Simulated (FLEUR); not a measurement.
# Li2CuO2: parallel and opposed starts

A self-consistent run ends on one state, which hangs on the start. Several orders of Li2CuO2 are started in FLEUR and their energies compared.

Calculated with FLEUR MaX-R8.1; LDA (VWN) with U = 6 eV on Cu d; all-electron FLAPW, Dirac cores, scalar-relativistic bands.

Experimental background.

For Li2CuO2, orthorhombic Immm (polycrystalline, earlier study, 1.5 K), “Oxygen Moment Formation and Canting in Li2CuO2” (2003, arxiv:cond-mat/0308209) quotes earlier work: moment (ordered moment attributed solely to Cu) 0.96 ± 0.04 μB [earlier literature powder value; whole moment attributed to Cu, oxygen moment neglected].

Report form: the programs' logs are mostly left out.

### Step 1. Set-up

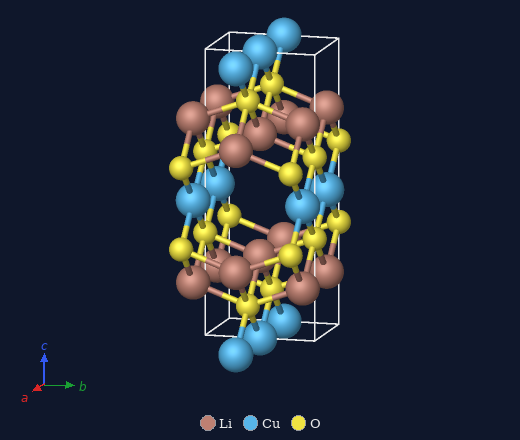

The starting structure, seen slightly off an axis (lithium pink, copper blue, oxygen yellow). 2×1×1 cells are drawn. This picture shows the conventional cell, with its axes. Some periodic images of atoms are drawn too.

Structure file:

```xyz
5
Lattice="-1.4301 1.8272 4.6887 1.4301 -1.8272 4.6887 1.4301 1.8272 -4.6887" Properties=species:S:1:pos:R:3 pbc="T T T"
Li    0.0000    1.8272    2.6904
Li    1.4301    0.0000    1.9983
Cu    0.0000    1.8272    0.0000
O     0.0000    0.0000    3.3543
O     0.0000    0.0000    6.0231
```

### Step 2. Run 1 (ferro +)

The parallel start is the test of whether parallel moments hold. The U counters the self-interaction that shrinks the moments of a localised shell.

inpgen writes inp.xml from crystal.txt; cutoffs, mixing, functional, smearing and local orbitals are then set in the file. The k list default-1 (kpts.xml, not shown) is a Γ-centred 10×10×10 mesh; where the ranks do not divide the number of points, some are split in two of half the weight.

File inp.xml:

```
<?xml version="1.0" encoding="UTF-8" standalone="no"?>
<fleurInput fleurInputVersion="0.39">
   <comment>
      Li2CuO2
   </comment>
   <calculationSetup>
      <cutoffs Kmax="4.4" Gmax="13.2" GmaxXC="13.2" numbands="0"/>
      <scfLoop itmax="130" minDistance="0.0001" maxIterBroyd="15" imix="Anderson" alpha="0.05" precondParam="0.0" spinf="2.0" sdNocoIR="T"/>
      <coreElectrons ctail="T" frcor="F" kcrel="0" coretail_lmax="0"/>
      <xcFunctional name="vwn" relativisticCorrections="F"/>
      <magnetism jspins="2"/>
      <soc l_soc="F" theta="0.0" phi="0.0" spav="F"/>
      <expertModes spex="0" secvar="F"/>
      <geometryOptimization l_f="F" forcealpha="1.0" forcemix="BFGS" epsdisp="0.00001" epsforce="0.00001"/>
      <ldaU l_linMix="F" mixParam="0.05" spinf="1.0"/>
   </calculationSetup>
   <cell>
      <bzIntegration valenceElectrons="25.0" mode="hist" fermiSmearingEnergy="0.00293995">
         <kPointListSelection listName="default-1"/>
         <xi:include xmlns:xi="http://www.w3.org/2001/XInclude" href="kpts.xml"> </xi:include>
      </bzIntegration>
      <xi:include xmlns:xi="http://www.w3.org/2001/XInclude" href="sym.xml"> </xi:include>
      <bulkLattice scale="1.0">
         <bravaisMatrix>
            <row-1>   -2.7025162280517057     3.4529737152834805     8.8603588804120186</row-1>
            <row-2>    2.7025162280517057    -3.4529737152834805     8.8603588804120186</row-2>
            <row-3>    2.7025162280517057     3.4529737152834805    -8.8603588804120186</row-3>
         </bravaisMatrix>
      </bulkLattice>
   </cell>
   <atomSpecies>
      <species name="Lithium (Li)" element="Li" atomicNumber="3">
         <mtSphere radius="1.79" gridPoints="593" logIncrement="0.016"/>
         <atomicCutoffs lmax="6" lnonsphr="4"/>
         <electronConfig flipSpins="F">
            <coreConfig>(1s1/2)</coreConfig>
            <valenceConfig>(2s1/2)</valenceConfig>
            <stateOccupation state="(2s1/2)" spinUp="0.500000" spinDown="0.500000"/>
         </electronConfig>
         <energyParameters s="2" p="2" d="3" f="4"/>
      </species>
      <species name="Copper (Cu1.000" element="Cu" atomicNumber="29">
         <mtSphere radius="1.81" gridPoints="599" logIncrement="0.02"/>
         <atomicCutoffs lmax="8" lnonsphr="6"/>
         <electronConfig flipSpins="F">
            <coreConfig>(1s1/2) (2s1/2) (2p1/2) (2p3/2) (3s1/2) (3p1/2) (3p3/2)</coreConfig>
            <valenceConfig>(4s1/2) (3d3/2) (3d5/2)</valenceConfig>
            <stateOccupation state="(4s1/2)" spinUp="1.0" spinDown="0.0"/>
         </electronConfig>
         <energyParameters s="4" p="4" d="3" f="4"/>
         <ldaU l="2" U="6.0" J="0.0" l_amf="F"/>
      </species>
      <species name="Oxygen (O)" element="O" atomicNumber="8">
         <mtSphere radius="1.79" gridPoints="593" logIncrement="0.018"/>
         <atomicCutoffs lmax="6" lnonsphr="4"/>
         <electronConfig flipSpins="F">
            <coreConfig>(1s1/2)</coreConfig>
            <valenceConfig>(2s1/2) (2p1/2) (2p3/2)</valenceConfig>
            <stateOccupation state="(2p1/2)" spinUp="0.666667" spinDown="0.666667"/>
            <stateOccupation state="(2p3/2)" spinUp="1.333333" spinDown="1.333333"/>
         </electronConfig>
         <energyParameters s="2" p="2" d="3" f="4"/>
      </species>
   </atomSpecies>
   <atomGroups>
      <atomGroup species="Lithium (Li)">
         <relPos label="                   1">-.2131000000 .2869000000 1.000/2.000</relPos>
         <relPos label="                   2">.2131000000 -.2869000000 1.000/2.000</relPos>
         <force calculate="T" relaxXYZ="TTT"/>
      </atomGroup>
      <atomGroup species="Copper (Cu1.000">
         <relPos label="                   3">1.000/2.000 .0000000000 1.000/2.000</relPos>
         <force calculate="T" relaxXYZ="TTT"/>
      </atomGroup>
      <atomGroup species="Oxygen (O)">
         <relPos label="                   4">.3577000000 .3577000000 .0000000000</relPos>
         <relPos label="                   5">-.3577000000 -.3577000000 .0000000000</relPos>
         <force calculate="T" relaxXYZ="TTT"/>
      </atomGroup>
   </atomGroups>
   <output dos="F" band="F" slice="F">
      <bandDOS minEnergy="-.5*Htr" maxEnergy="0.5*Htr" sigma="0.015" storeEVData="T"/>
      <plotting iplot="0" polar="F">
         <plot TwoD="T" vec1="  1.0  0.0  0.0" vec2="  0.0  1.0  0.0" vec3="  0.0  0.0  1.0" zero="  0.0  0.0  0.0" file="plot"/>
      </plotting>
      <moessbauerParams electricFieldGradient="F" isomerShift="F" coreHyperfine="F" valenceHyperfine="F"/>
   </output>
</fleurInput>
```

File crystal.txt:

```
Li2CuO2
&input film=F cartesian=F /
-1.43011000000  1.82723500000  4.68870000000
1.43011000000  -1.82723500000  4.68870000000
1.43011000000  1.82723500000  -4.68870000000
1.8897261246
1.0 1.0 1.0

5
3 0.78690000000  0.28690000000  0.50000000000
3 0.21310000000  0.71310000000  0.50000000000
29 0.50000000000  0.00000000000  0.50000000000 : 1.000
8 0.35770000000  0.35770000000  0.00000000000
8 0.64230000000  0.64230000000  0.00000000000

&kpt div1=10 div2=10 div3=10 gamma=T /
```

Started as:

```bash
$ OMP_NUM_THREADS=1 inpgen -f crystal.txt > inpgen.log  # inp.xml is then edited as shown
$ OMP_NUM_THREADS=1 mpirun -n 8 fleur_MPI > fleur.log
```

It took 75 s on 8 MPI ranks of AMD EPYC 7B13 (Zen 3), shared host; peak memory 0.58 GiB.

Spin moment in the muffin-tin sphere by atom:

```tsv
atom	spin moment in the muffin-tin sphere (μB)
Li1	0.006
Li2	0.006
Cu3	0.668
O4	0.157
O5	0.157
```

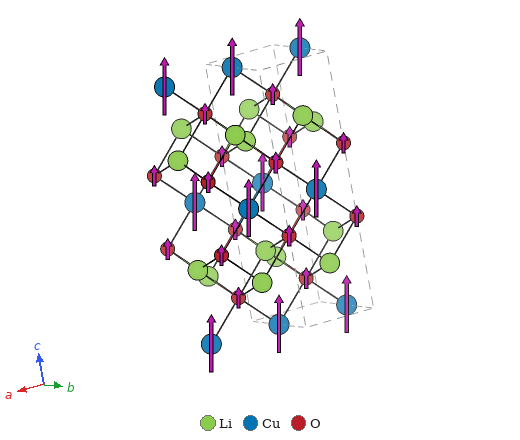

Spin moment in the muffin-tin sphere as arrows, the longest 0.668 μB. Up and down stand for the sign. Arrows give size and sign along the axis of quantisation, drawn up and down the page. Each arrow also spans its atom, so small moments look longer than they are. 2×1×1 conventional cells are drawn. Some periodic images of atoms are drawn too.

This step gave:

* free energy: -49441.4453 eV
* program's band gap on this mesh (in a metal only a level spacing): 1.367 eV
* net moment: 1 μB
* final state: ferromagnetic

After 22 cycles the largest moment stands at 0.668 μB.

### Step 3. Start 2: antiferro q=(1/2,1/2,1/2) +-

Another pattern of signs weighs the neighbour shells otherwise.

The cell is doubled to 10 atoms to hold this order. The mesh is halved along the doubled vector, so that both cells sample the same points. The k list default-1 (kpts.xml, not shown) is a Γ-centred 5×10×10 mesh.

inp.xml, as its differences from that of step 2:

```diff
@@ -17,3 +17,3 @@
    <cell>
-      <bzIntegration valenceElectrons="25.0" mode="hist" fermiSmearingEnergy="0.00293995">
+      <bzIntegration valenceElectrons="50.0" mode="hist" fermiSmearingEnergy="0.00293995">
          <kPointListSelection listName="default-1"/>
@@ -24,5 +24,5 @@
          <bravaisMatrix>
-            <row-1>   -2.7025162280517057     3.4529737152834805     8.8603588804120186</row-1>
-            <row-2>    2.7025162280517057    -3.4529737152834805     8.8603588804120186</row-2>
-            <row-3>    2.7025162280517057     3.4529737152834805    -8.8603588804120186</row-3>
+            <row-1>   -5.4050324561034113     6.9059474305669610    17.7207177608240372</row-1>
+            <row-2>    0.0000000000000000     0.0000000000000000    17.7207177608240372</row-2>
+            <row-3>    0.0000000000000000     6.9059474305669610     0.0000000000000000</row-3>
          </bravaisMatrix>
@@ -52,2 +52,13 @@
       </species>
+      <species name="Copper (Cu-1.000" element="Cu" atomicNumber="29">
+         <mtSphere radius="1.81" gridPoints="599" logIncrement="0.02"/>
+         <atomicCutoffs lmax="8" lnonsphr="6"/>
+         <electronConfig flipSpins="F">
+            <coreConfig>(1s1/2) (2s1/2) (2p1/2) (2p3/2) (3s1/2) (3p1/2) (3p3/2)</coreConfig>
+            <valenceConfig>(4s1/2) (3d3/2) (3d5/2)</valenceConfig>
+            <stateOccupation state="(4s1/2)" spinUp="0.0" spinDown="1.0"/>
+         </electronConfig>
+         <energyParameters s="4" p="4" d="3" f="4"/>
+         <ldaU l="2" U="6.0" J="0.0" l_amf="F"/>
+      </species>
       <species name="Oxygen (O)" element="O" atomicNumber="8">
@@ -66,4 +77,9 @@
       <atomGroup species="Lithium (Li)">
-         <relPos label="                   1">-.2131000000 .2869000000 1.000/2.000</relPos>
-         <relPos label="                   2">.2131000000 -.2869000000 1.000/2.000</relPos>
+         <relPos label="                   1">.0000000000 .2869000000 1.000/2.000</relPos>
+         <relPos label="                   4">.0000000000 -.2869000000 1.000/2.000</relPos>
+         <force calculate="T" relaxXYZ="TTT"/>
+      </atomGroup>
+      <atomGroup species="Lithium (Li)">
+         <relPos label="                   2">1.000/2.000 .2869000000 1.000/2.000</relPos>
+         <relPos label="                   3">1.000/2.000 -.2869000000 1.000/2.000</relPos>
          <force calculate="T" relaxXYZ="TTT"/>
@@ -71,3 +87,7 @@
       <atomGroup species="Copper (Cu1.000">
-         <relPos label="                   3">1.000/2.000 .0000000000 1.000/2.000</relPos>
+         <relPos label="                   5">.0000000000 .0000000000 1.000/2.000</relPos>
+         <force calculate="T" relaxXYZ="TTT"/>
+      </atomGroup>
+      <atomGroup species="Copper (Cu-1.000">
+         <relPos label="                   6">1.000/2.000 .0000000000 1.000/2.000</relPos>
          <force calculate="T" relaxXYZ="TTT"/>
@@ -75,4 +95,9 @@
       <atomGroup species="Oxygen (O)">
-         <relPos label="                   4">.3577000000 .3577000000 .0000000000</relPos>
-         <relPos label="                   5">-.3577000000 -.3577000000 .0000000000</relPos>
+         <relPos label="                   7">.0000000000 .3577000000 .0000000000</relPos>
+         <relPos label="                   9">.0000000000 -.3577000000 .0000000000</relPos>
+         <force calculate="T" relaxXYZ="TTT"/>
+      </atomGroup>
+      <atomGroup species="Oxygen (O)">
+         <relPos label="                   8">1.000/2.000 .3577000000 .0000000000</relPos>
+         <relPos label="                  10">1.000/2.000 -.3577000000 .0000000000</relPos>
          <force calculate="T" relaxXYZ="TTT"/>
```

File crystal.txt:

```
Li2CuO2
&input film=F cartesian=F /
-2.86022000000  3.65447000000  9.37740000000
0.00000000000  0.00000000000  9.37740000000
0.00000000000  3.65447000000  0.00000000000
1.8897261246
1.0 1.0 1.0

10
3 0.00000000000  0.28690000000  0.50000000000
3 0.50000000000  0.28690000000  0.50000000000
3 0.50000000000  0.71310000000  0.50000000000
3 0.00000000000  0.71310000000  0.50000000000
29 0.00000000000  0.00000000000  0.50000000000 : 1.000
29 0.50000000000  0.00000000000  0.50000000000 : -1.000
8 0.00000000000  0.35770000000  0.00000000000
8 0.50000000000  0.35770000000  0.00000000000
8 0.00000000000  0.64230000000  0.00000000000
8 0.50000000000  0.64230000000  0.00000000000

&kpt div1=5 div2=10 div3=10 gamma=T /
```

It took 8.3 min on 8 MPI ranks; peak memory 1.4 GiB; 66 min of CPU time.

Spin moment in the muffin-tin sphere by atom:

```tsv
atom	spin moment in the muffin-tin sphere (μB)
Li1	0.006
Li2	-0.006
Li3	-0.006
Li4	0.006
Cu5	0.664
Cu6	-0.664
O7	-0.151
O8	0.151
O9	-0.151
O10	0.151
```

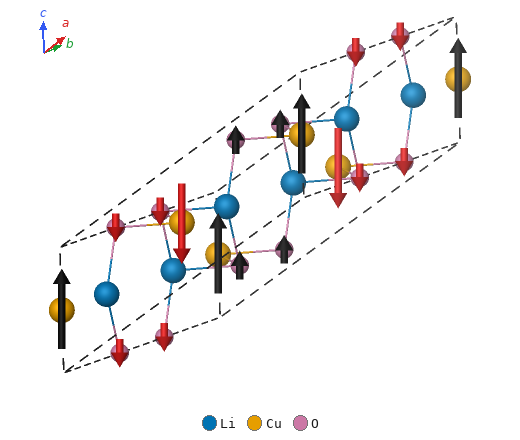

Spin moment in the muffin-tin sphere as arrows, the longest 0.664 μB. Up and down stand for the sign. Arrows give size and sign along the axis of quantisation, drawn up and down the page. Each arrow also spans its atom, so small moments look longer than they are. The two directions have two colours. Bonds to atoms that aren't drawn are left out. Some periodic images of atoms are drawn too.

This step gave:

```yaml
free_energy: -98882.8968 eV
program_s_band_gap_on_this_mesh_in_a_metal_only_a_level_spacing: 1.844 eV
net_moment: 0 μB
final_state: antiferromagnetic
```

It lies 3.12 meV a seeded atom under the first start, and its largest moment is 0.664 μB against 0.668 μB.

### Step 4. Energies of the orders

Free energies are divided by the number of seeded atoms, so that cells of unlike size compare. Wavevectors q in the names are fractions of the primitive cell's reciprocal vectors.

Orders:

```tsv
start	final state	typed order kept	energy over the lowest (meV a seeded atom)	largest sphere moment (μB)	net moment (μB a primitive cell)	mesh matched	CPU time (s)
ferro +	ferromagnetic	yes	3.123	0.6677	1	yes	600.1
antiferro q=(1/2,1/2,1/2) +-	antiferromagnetic	yes	0	0.6644	0	yes	3965
```

### Step 5. Spin–orbit coupling, moments along [001]

Spin–orbit coupling ties the spins to the lattice and lets orbital moments form.

A new self-consistent run of the start antiferro q=(1/2,1/2,1/2) +-, with the moments along z.

inp.xml, as its differences from that of step 2:

```diff
@@ -6,3 +6,3 @@
    <calculationSetup>
-      <cutoffs Kmax="4.4" Gmax="13.2" GmaxXC="13.2" numbands="0"/>
+      <cutoffs Kmax="4.4" Gmax="13.2" GmaxXC="13.2" numbands="250"/>
       <scfLoop itmax="130" minDistance="0.0001" maxIterBroyd="15" imix="Anderson" alpha="0.05" precondParam="0.0" spinf="2.0" sdNocoIR="T"/>
@@ -11,3 +11,3 @@
       <magnetism jspins="2"/>
-      <soc l_soc="F" theta="0.0" phi="0.0" spav="F"/>
+      <soc l_soc="T" theta="0.0" phi="0.0" spav="F"/>
       <expertModes spex="0" secvar="F"/>
@@ -17,3 +17,3 @@
    <cell>
-      <bzIntegration valenceElectrons="25.0" mode="hist" fermiSmearingEnergy="0.00293995">
+      <bzIntegration valenceElectrons="50.0" mode="hist" fermiSmearingEnergy="0.00293995">
          <kPointListSelection listName="default-1"/>
@@ -24,5 +24,5 @@
          <bravaisMatrix>
-            <row-1>   -2.7025162280517057     3.4529737152834805     8.8603588804120186</row-1>
-            <row-2>    2.7025162280517057    -3.4529737152834805     8.8603588804120186</row-2>
-            <row-3>    2.7025162280517057     3.4529737152834805    -8.8603588804120186</row-3>
+            <row-1>   -5.4050324561034113     6.9059474305669610    17.7207177608240372</row-1>
+            <row-2>    0.0000000000000000     0.0000000000000000    17.7207177608240372</row-2>
+            <row-3>    0.0000000000000000     6.9059474305669610     0.0000000000000000</row-3>
          </bravaisMatrix>
@@ -52,2 +52,13 @@
       </species>
+      <species name="Copper (Cu-1.000" element="Cu" atomicNumber="29">
+         <mtSphere radius="1.81" gridPoints="599" logIncrement="0.02"/>
+         <atomicCutoffs lmax="8" lnonsphr="6"/>
+         <electronConfig flipSpins="F">
+            <coreConfig>(1s1/2) (2s1/2) (2p1/2) (2p3/2) (3s1/2) (3p1/2) (3p3/2)</coreConfig>
+            <valenceConfig>(4s1/2) (3d3/2) (3d5/2)</valenceConfig>
+            <stateOccupation state="(4s1/2)" spinUp="0.0" spinDown="1.0"/>
+         </electronConfig>
+         <energyParameters s="4" p="4" d="3" f="4"/>
+         <ldaU l="2" U="6.0" J="0.0" l_amf="F"/>
+      </species>
       <species name="Oxygen (O)" element="O" atomicNumber="8">
@@ -66,4 +77,9 @@
       <atomGroup species="Lithium (Li)">
-         <relPos label="                   1">-.2131000000 .2869000000 1.000/2.000</relPos>
-         <relPos label="                   2">.2131000000 -.2869000000 1.000/2.000</relPos>
+         <relPos label="                   1">.0000000000 .2869000000 1.000/2.000</relPos>
+         <relPos label="                   4">.0000000000 -.2869000000 1.000/2.000</relPos>
+         <force calculate="T" relaxXYZ="TTT"/>
+      </atomGroup>
+      <atomGroup species="Lithium (Li)">
+         <relPos label="                   2">1.000/2.000 .2869000000 1.000/2.000</relPos>
+         <relPos label="                   3">1.000/2.000 -.2869000000 1.000/2.000</relPos>
          <force calculate="T" relaxXYZ="TTT"/>
@@ -71,3 +87,7 @@
       <atomGroup species="Copper (Cu1.000">
-         <relPos label="                   3">1.000/2.000 .0000000000 1.000/2.000</relPos>
+         <relPos label="                   5">.0000000000 .0000000000 1.000/2.000</relPos>
+         <force calculate="T" relaxXYZ="TTT"/>
+      </atomGroup>
+      <atomGroup species="Copper (Cu-1.000">
+         <relPos label="                   6">1.000/2.000 .0000000000 1.000/2.000</relPos>
          <force calculate="T" relaxXYZ="TTT"/>
@@ -75,4 +95,9 @@
       <atomGroup species="Oxygen (O)">
-         <relPos label="                   4">.3577000000 .3577000000 .0000000000</relPos>
-         <relPos label="                   5">-.3577000000 -.3577000000 .0000000000</relPos>
+         <relPos label="                   7">.0000000000 .3577000000 .0000000000</relPos>
+         <relPos label="                   9">.0000000000 -.3577000000 .0000000000</relPos>
+         <force calculate="T" relaxXYZ="TTT"/>
+      </atomGroup>
+      <atomGroup species="Oxygen (O)">
+         <relPos label="                   8">1.000/2.000 .3577000000 .0000000000</relPos>
+         <relPos label="                  10">1.000/2.000 -.3577000000 .0000000000</relPos>
          <force calculate="T" relaxXYZ="TTT"/>
```

File crystal.txt:

```
Li2CuO2
&input film=F cartesian=F /
-2.86022000000  3.65447000000  9.37740000000
0.00000000000  0.00000000000  9.37740000000
0.00000000000  3.65447000000  0.00000000000
1.8897261246
1.0 1.0 1.0

10
3 0.00000000000  0.28690000000  0.50000000000
3 0.50000000000  0.28690000000  0.50000000000
3 0.50000000000  0.71310000000  0.50000000000
3 0.00000000000  0.71310000000  0.50000000000
29 0.00000000000  0.00000000000  0.50000000000 : 1.000
29 0.50000000000  0.00000000000  0.50000000000 : -1.000
8 0.00000000000  0.35770000000  0.00000000000
8 0.50000000000  0.35770000000  0.00000000000
8 0.00000000000  0.64230000000  0.00000000000
8 0.50000000000  0.64230000000  0.00000000000

&soc 0.0000000 0.0000000 /
&kpt div1=5 div2=10 div3=10 gamma=T /
```

Run time: 42 min. Hardware: 8 MPI ranks; peak memory 5.2 GiB.

The run was cut off at its time limit.

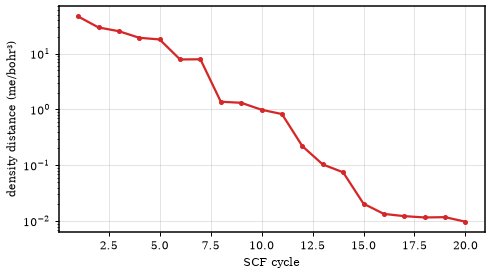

Distance of input and output densities by cycle.

After 20 cycles the density distance stands at 0.0097 me/bohr³, above the threshold of 0.0001.

### Step 6. Summary of results

```json
{"lowest state found": "antiferromagnetic (typed antiferro q=(1/2,1/2,1/2) +-)", "largest site spin moment": "0.664 μB", "next finished state": "ferromagnetic, 3.12 meV a seeded atom higher"}
```

The lowest state found is antiferromagnetic, reached from the start antiferro q=(1/2,1/2,1/2) +-, with moments up to 0.664 μB. The next finished state costs 3.1 meV a seeded atom. The self-consistent run with spin–orbit coupling gave no result. This is the lowest of 2 finished starts, no proof of the ground state. Computed site moments are spin alone, inside the muffin-tin sphere; measured ones also hold the orbital part and what lies outside the sphere, and fluctuations can lower them. Core electrons leak out of the spheres (0.12 e), which costs some accuracy.

Computed beside measured:

| quantity | measured | LDA (VWN) with U = 6 eV on Cu d |
| --- | --- | --- |
| moment (Cu) (μB) | 0.96 | 0.66 (-30.8 %) |

Measured values from arxiv:cond-mat/0308209 (2003).

**Verdict.** The moment is off by -30.8 %. No cell relaxation is part of this session.

[Logs and program files are shortened in this print: banners, set-up blocks, solver, clock and traceback lines can be left out without a mark of their own.]

[Logs are printed without paths, hosts, clocks, repeated set-up lines and the standing remarks that a program may print on its own settings, such as how far it seeks lower states.]

[Hosts, paths, dates, database ids (printed as entryN), source tags and the programs' standing remarks are cut or masked in the printed files.]

[Where a cell is said to come from a database of computed structures, the database is the Materials Project.]
